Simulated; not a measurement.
# Cu interstitial in SrO: how the atoms around it move

A Cu interstitial in SrO, a crystal with space group Fm3̄m: charge state +2, in a supercell of 55 atoms whose total spin moment was set to 1 μB. The atoms were relaxed with r²SCAN.

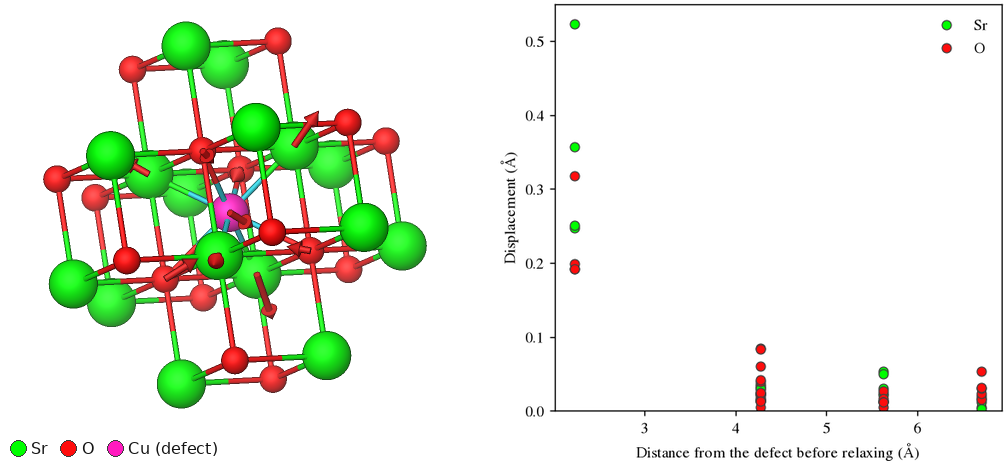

Left: the surroundings of the defect before relaxing, with arrows 3 times as long as the displacements. Right: how far each other atom moves.

The nearest neighbours of the Cu atom are four Sr and four O. Some of them move toward it and others away: Sr from 2.23 Å to 2.48–2.65 Å; O from 2.23 Å to 1.91–2.33 Å. Cu itself leaves the site's centre by 0.31 Å. The largest displacement of another atom is 0.52 Å; beyond 5.5 Å, half the shortest distance between a defect and its periodic image, no atom moves by more than 0.06 Å.

The run (relaxation of atoms, r2SCAN, spin-polarised, Sr27CuO27, 55 atoms, charge +2, k-mesh 1×1×1, cutoff 500 eV) took 18 min on 4 threads of Arm Neoverse V1, shared host.
